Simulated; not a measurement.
**Cost against accuracy in the optics of MoSeS (model structure)**

Settings are changed, step by step, from a base run on MoSeS (model structure). The structure is a model built here, which may or may not match a known phase. The cell given below was relaxed beforehand with the program.

Method: DFT, PBE, plane-wave PAW, default files, scalar-relativistic, independent-particle optical response without local fields.

**1. The structure**

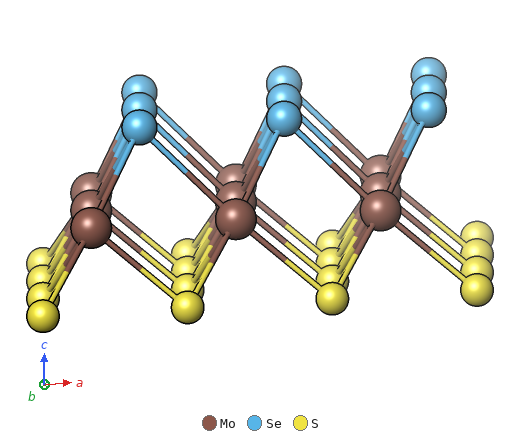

The starting structure, seen nearly edge on (molybdenum brown, selenium blue, sulfur yellow). 3×3×1 cells are drawn. Bonds to atoms that aren't drawn are left out. Some periodic images of atoms are drawn too.

The cell holds 3 atoms: 1 Mo, 1 Se and 1 S. Cell: a = 3.225 Å, b = 3.225 Å, c = 30.142 Å, α = 90.0°, β = 90.0°, γ = 60.0°. The S of the upper face replaced by Se in a single layer of MoS2. Vacuum lies along c.

**2. Spectrum**

With the density converged, the vertical transitions are summed over the zone.

input.yaml reads:

```yaml
crystal:
  lattice:
    - [3.2246178788, 2.8e-09, 0.0]
    - [1.6123089369, 2.7926010019, 0.0]
    - [0.0, 0.0, 30.1417896375]
  atoms:
    - { symbol: Mo, position: [0.3333333333, 0.3333333333, 0.3134917192] }
    - { symbol: Se, position: [0.6666666667, 0.6666666667, 0.372587518] }
    - { symbol: S, position: [0.0, 0.0, 0.2623132717] }
  periodic: [true, true, false]
kpoints:
  mp_grid: { grid: [12, 12, 1] }
scf:
  occupations: { method: fermi_dirac, width: 0.1 }
hamiltonian:
  xc: pbe
  pseudopotentials: { kind: paw }
output:
  optics:
    e_range: [0, 12]
    de: 0.05
    sigma: 0.1
    drude_damping: 0.03
    nscf_kmesh: { grid: [22, 22, 1] }
    bands: { spectra_wanted_up_to: 12 }
```

Launch:

```console
$ dft run input.yaml --threads 4 --pin off --max-ram 8192MiB --backend cpu --events-out ev --progress --plain --runs-dir out
```

Numbers of over 12 decimals in the logs are rounded to 6 here.

The program printed:

```text
[...]
Crystal: 3 atoms, lattice volume = 271.429 Å³
Basis set: ecut = 420 eV, 5369 PW (Γ)
Bands: 22, of which v1, the nominal top of the filled ones, is band 18 counted from 1 (17 counted from 0)
[...]
Space group: P3m1 (ITA 156), of the structure as read, at distance tolerance 6.5e-5 Å
k-points: 19 of 144 (time reversal used)
[...]
preconditioner: auto → LDOS  [insulator: Δε(μ)=0.239 eV  Ē_g=7.647 eV  σ=0.100 eV  W_gap=0.54  n_scr=18 (ndim 8)  ℏωp=9.6 eV  f_vac=0.763  D(μ)=1.20/eV (n_scr^D=8)  ε∞_Penn≈2.6  β→1.0]
[...]
SCF 1 converged in 10 iterations: F = -11328.773338 eV  dr2 = 2.38e-12
[...]
SCF converged after 10 iterations
Free energy (F): -11328.773338 eV
[...]
Fermi energy:    -4.856239 eV
[...]
(head of the table of spectra)
# intraband_term = drude
# n_periodic_directions = 2
# eps1_interband_at_0(xx yy zz xy xz yz) = 24.348276 24.348276 2.893769 0.000000 -0.000000 0.000000
# eps1_interband_at_0_completed(xx yy zz) = 24.362484 24.362484 2.907287
# k_sum = mesh_cells
# eps2_relative_error = 0.0006
# drude_weight_relative_error = 0.0041
# eps1_interband_at_0_relative_error = 0.0037
# f_sum_interband_n_eff(xx yy zz) = 20.633259 20.633259 21.083099
# f_sum_interband_n_eff_momentum_only(xx yy zz) = 20.388829 20.388829 20.753650
# fermi_ev = -4.844998
# fermi_mp_grid = 22 22 1
# fermi_mp_shift = 0 0 0
# occupation_method = fermi_dirac
# smearing_width_ev = 1e-1
# drude_damping_ev = 3e-2
# drude_plasma_energy_squared_ev2(xx yy zz xy xz yz) = 1.619007 1.619007 0.000000 0.000000 0.000000 0.000000
# drude_plasma_energy_ev(xx yy zz) = 1.272402 1.272402 0.000000
# f_sum_intraband_n_eff(xx yy zz) = 0.318706 0.318706 0.000000
# f_sum_n_eff(xx yy zz) = 20.951965 20.951965 21.083099 of n_electrons = 36.000000
```

It took 3.2 min on 4 threads of Arm Neoverse N1, shared host; peak memory 1.6 GiB; 12 min of CPU time.

This step gave:

| Property | Result |
| --- | --- |
| strongest absorbance peak | 5.347 eV |
| peak absorbance | 18.23 % |
| bands summed | 67 |
| spectra valid up to | 20.29 eV |
| program's estimate of the k-sum error in Im epsilon | 0.06 % |
| electrons in the f-sum | 20.95 |

The absorbance of the free sheet, E ∥ x or y has structure finer than the step of the table below, so its rows give means over 0.5 eV, whole bins alone (the curve runs from 0.3 to 12 eV). Peaks (eV: height): 1.50: 15.3, 3.95: 11.4, 4.40: 17.5, 5.35: 18.2, 7.00: 13.8, 9.05: 17.1, 10.80: 16.4.

Absorbance of the free sheet, E ∥ x or y against photon energy; means over each step:

```csv
photon energy (eV),"absorbance of the free sheet, E ∥ x or y (%)"
1.0,9.07
1.5,14.0
2.0,10.7
2.5,7.54
3.0,7.28
3.5,8.76
4.0,10.5
4.5,15.2
5.0,13.0
5.5,15.6
6.0,11.0
6.5,9.06
7.0,9.96
7.5,6.89
8.0,6.67
8.5,7.28
9.0,14.1
9.5,11.0
10.0,13.0
10.5,15.0
11.0,15.2
11.5,12.5
```

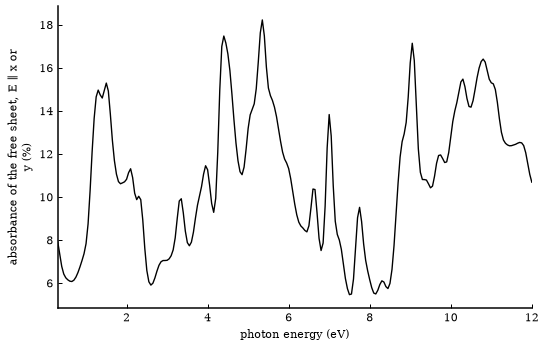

Absorbance of the free sheet, E ∥ x or y, plotted against photon energy.

**3. Functional PBEsol**

The cell stays as it is, so only the potential changes with the functional.

This step: DFT, PBEsol, plane-wave PAW, default files, scalar-relativistic, independent-particle optical response without local fields.

Changes to input.yaml since step 2:

```diff
@@ -15,3 +15,3 @@
 hamiltonian:
-  xc: pbe
+  xc: pbesol
   pseudopotentials: { kind: paw }
```

The program printed:

```text
[...]
Crystal: 3 atoms, lattice volume = 271.429 Å³
Basis set: ecut = 420 eV, 5369 PW (Γ)
Bands: 22, of which v1, the nominal top of the filled ones, is band 18 counted from 1 (17 counted from 0)
[...]
k-points: 19 of 144 (time reversal used)
[...]
SCF 1 converged in 10 iterations: F = -11208.288551 eV  dr2 = 3.66e-12
[...]
SCF converged after 10 iterations
Free energy (F): -11208.288551 eV
[...]
Fermi energy:    -4.908852 eV
[...]
(head of the table of spectra)
# intraband_term = drude
# n_periodic_directions = 2
[...]
# eps1_interband_at_0_completed(xx yy zz) = 24.245561 24.245561 2.909616
# k_sum = mesh_cells
# eps2_relative_error = 0.0006
# drude_weight_relative_error = 0.0042
# eps1_interband_at_0_relative_error = 0.0037
# f_sum_interband_n_eff(xx yy zz) = 20.620998 20.620998 21.071557
# f_sum_interband_n_eff_momentum_only(xx yy zz) = 20.394177 20.394177 20.762852
# fermi_ev = -4.897490
# fermi_mp_grid = 22 22 1
# fermi_mp_shift = 0 0 0
# occupation_method = fermi_dirac
# smearing_width_ev = 1e-1
# drude_damping_ev = 3e-2
[...]
# drude_plasma_energy_ev(xx yy zz) = 1.270454 1.270454 0.000000
# f_sum_intraband_n_eff(xx yy zz) = 0.317731 0.317731 0.000000
# f_sum_n_eff(xx yy zz) = 20.938729 20.938729 21.071557 of n_electrons = 36.000000
```

Elapsed: 2.9 min, on 4 threads; peak memory 1.6 GiB.

This step gave:

- strongest absorbance peak: 5.334 eV
- peak absorbance: 18.15 %
- bands summed: 66
- spectra valid up to: 19.92 eV
- electrons in the f-sum: 20.94

The absorbance of the free sheet has structure finer than the step of the table below, so its rows give means over 1 eV, whole bins alone (the curve runs from 0.3 to 12 eV). Peaks (eV: height): base run 1.5: 15.3, 4.0: 11.4, 4.4: 17.5, 5.3: 18.2, 7.0: 13.8, 9.1: 17.1, 10.8: 16.4; functional PBEsol 1.5: 15.4, 4.0: 11.6, 4.4: 17.4, 5.3: 18.1, 7.0: 14.6, 9.1: 17.3, 10.8: 16.2.

The runs together. Table of absorbance of the free sheet by photon energy; means over each step:

```csv
photon energy (eV),base run (%),functional PBEsol (%)
1,9.78,9.69
2,10.9,11.2
3,7.47,7.56
4,11.4,11.6
5,14.3,14.2
6,11.2,11.3
7,9.03,9.35
8,6.61,6.72
9,11.9,12.3
10,13.0,13.2
11,14.6,14.3
```

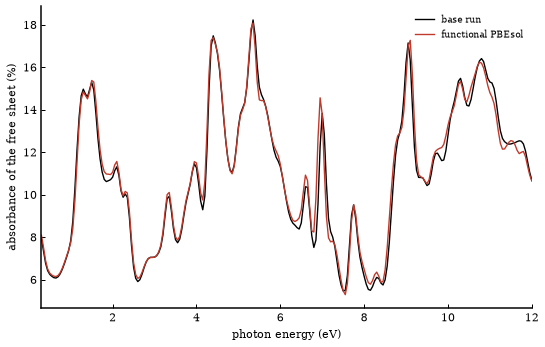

Absorbance of the free sheet, plotted against photon energy.

The strongest peak goes from 5.35 to 5.33 eV, at about the same cost.

**4. What came out**

| Quantity | Value |
| --- | --- |
| strongest absorbance peak | 5.35 eV |
| peak absorbance | 18.2 % |

In the base run the highest peak of the absorbance, the carriers’ rise at the lowest energies apart, is 18.2 % of normally incident light, at 5.35 eV (E ∥ x, up to 12 eV). The carriers' damping of 0.03 eV is typed, not computed; it shapes the response at the lowest energies. The run has no spin polarisation; magnetic order or correlation, untested here, could change the spectrum. In the base run the cell is 30.1 Å high, and the in-plane polarisability is (ε − 1) times that height over 4π; a run in another cell uses its own height. Bands touch or overlap by little at this level, so the carriers are few and their weight hangs on smearing, mesh and functional. The Fermi-Dirac width of 0.1 eV acts as an electron temperature of 1200 K in the carriers' term.

[Logs are printed without paths, hosts, clocks, repeated set-up lines and the standing remarks that a program may print on its own settings, such as how far it seeks lower states.]

[Hosts, paths, dates, database ids (printed as entryN), source tags and the programs' standing remarks are cut or masked in the printed files.]
